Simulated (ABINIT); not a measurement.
CdS (Greenockite), treated twice.

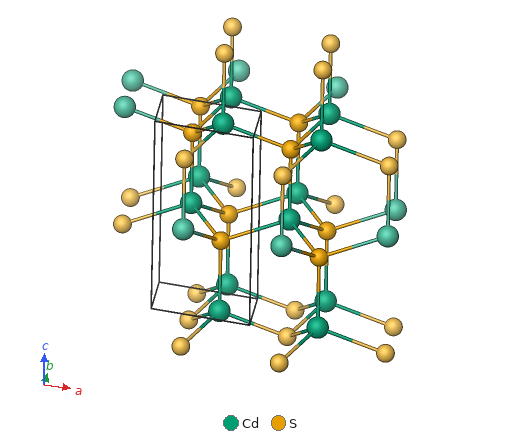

The structure (cadmium teal, sulfur orange). 2×2×1 cells are drawn. Some periodic images of atoms are drawn too.

Symmetry: P6_3mc, No. 186, hexagonal system. The conventional cell has a = 4.137 Å, b = 4.137 Å, c = 6.714 Å, α = 90.00°, β = 90.00°, γ = 120.00°. Nearest to Cd lie 4 S at 2.52 to 2.53 Å. Nearest to S lie 4 Cd at 2.52 to 2.53 Å. Farther neighbours and most contacts between anions are not listed.

```cif
data_structure
_symmetry_space_group_name_H-M 'P 1'
_symmetry_Int_Tables_number 1
_cell_length_a 4.1370
_cell_length_b 4.1370
_cell_length_c 6.7144
_cell_angle_alpha 90.000
_cell_angle_beta 90.000
_cell_angle_gamma 120.000
_cell_volume 99.52
loop_
_atom_site_label
_atom_site_type_symbol
_atom_site_fract_x
_atom_site_fract_y
_atom_site_fract_z
_atom_site_occupancy
Cd1 Cd 0.66667 0.33333 0.00000 1
Cd2 Cd 0.33333 0.66667 0.50000 1
S3 S 0.66667 0.33333 0.37500 1
S4 S 0.33333 0.66667 0.87500 1
```

The cell and positions come from the Crystallography Open Database and are kept as given unless a step says otherwise.

The first (ABINIT, G0W0 on PBE, norm-conserving files, 3×3×2 mesh, 147 bands, screening to 130.6 eV, Godby-Needs plasmon pole) moved the gap on the mesh from 1.20 eV to 2.03 eV.

Q: What gap does the second give (ABINIT, evGW on PBE, norm-conserving files, 3×3×2 mesh, 147 bands, screening to 130.6 eV, Godby-Needs plasmon pole, carried to self-consistency)?

2.42 eV, that is +0.39 eV from the first. Updating W too weakens the screening and widens the gap further.

The 3×3×2 mesh is coarse for this cell, which bears on the long-range parts of exchange and screening.

In the updated screening the q = 0 part is built from Kohn-Sham bands under a rigid shift, the other q from the quasiparticle levels.

Wall times in the study that this comes from, which may hold more runs than are used here (ABINIT, PBE, CdS, 4 atoms, cutoff 47 Ha), on shared hosts:

| run | k-mesh | bands | screening cutoff | frequencies | hardware | runs | wall time |
| --- | --- | --- | --- | --- | --- | --- | --- |
| SCF | 3×3×4 | – | – | – | 8 MPI ranks of Arm Neoverse V1 | 1 | 37 s |
| states at fixed density | 3×3×2 | 161 | – | – | 6 MPI ranks of Arm Neoverse V1 | 1 | 87 s |
| screening | 3×3×2 | 147 | 4.8 Ha | plasmon pole | 8 MPI ranks of Arm Neoverse V1 | 1 | 39 s |
| G0W0 self-energy | 3×3×2 | 147 | 4.8 Ha | plasmon pole | 8 MPI ranks of Arm Neoverse V1 | 1 | 6.1 s |
| screening, one cycle | 3×3×2 | 147 | 4.8 Ha | plasmon pole | 8 MPI ranks of Arm Neoverse V1 | 6 | 21 to 22 s each |
| evGW self-energy, one cycle | 3×3×2 | 147 | 4.8 Ha | plasmon pole | 8 MPI ranks of Arm Neoverse V1 | 3 | 2.4 min each |

Each time is that of one step. Some steps read the files of earlier runs, which need not all be listed here.

[Paths, hosts, dates, memory and timing lines, banners, echoed tables and standing remarks are left out of the program output.]

[Logs are printed without paths, hosts, clocks, repeated set-up lines and the standing remarks that a program may print on its own settings, such as how far it seeks lower states.]

[Runs of the session that timed out or met a known fault of the program may be left out.]

[Hosts, paths, dates, database ids (printed as entryN), source tags and the programs' standing remarks are cut or masked in the printed files.]

[G0W0 gaps are taken among the corrected bands and points alone; a level outside them can change the order at an edge.]

[Where the unnamed code stands beside ABINIT at settings called matched, ABINIT's density can come from a denser mesh and the files from another edition; pairs whose starting gaps differed by over 0.03 eV were left out, so agreement reads better than it is.]
